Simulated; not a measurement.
# NiSi₃P₄: a superstructure and its bands

NiSi₃P₄, tetragonal, space group I4̄2m (No. 121), with a = 5.160 Å and c = 10.350 Å. Its primitive cell is four times as large as that of a simpler lattice with two atoms a cell, if the elements that take turns on its sites are counted as one. The map shows how much of each wave vector k of the small cell the states hold. For this picture levels are drawn 120 meV wide (full width at half height); bright means much weight. Computed with LDA (a plane-wave cutoff of 420 eV and 8 × 8 × 8 k-points). Zero is the highest filled state on the path. Labels are those of the small cell's zone, taken as ideal.

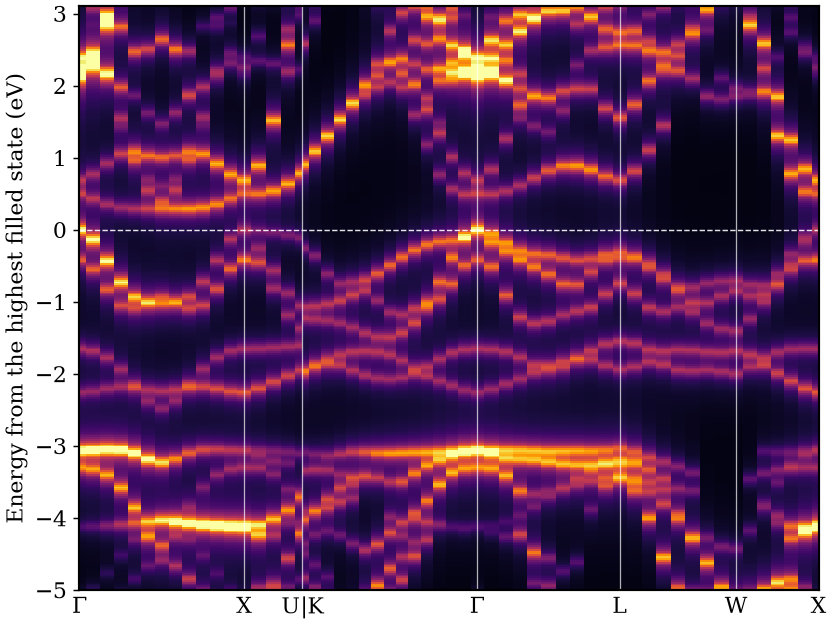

Levels that hold at least 0.8 of a state, those at one energy counted together, carry 14 % of the filled weight down to −5.0 eV, fragments under one half 63 %. Levels that share a state thus hold most of the filled weight in this range. Deeper bands aren't counted, and may be mixed less or more. The gap on this path is 0.29 eV.

Gaps from this functional are too small as a rule. Spin–orbit coupling is left out.

Measured cost: 30 s on 4 threads of Intel Xeon 6975P-C (Granite Rapids), shared host (SCF, states at listed k-points, bands and DOS, LDA, spin-polarised, Si3NiP4, 8 atoms, k-mesh 8×8×8, cutoff 420 eV, dense mesh 10×10×10).
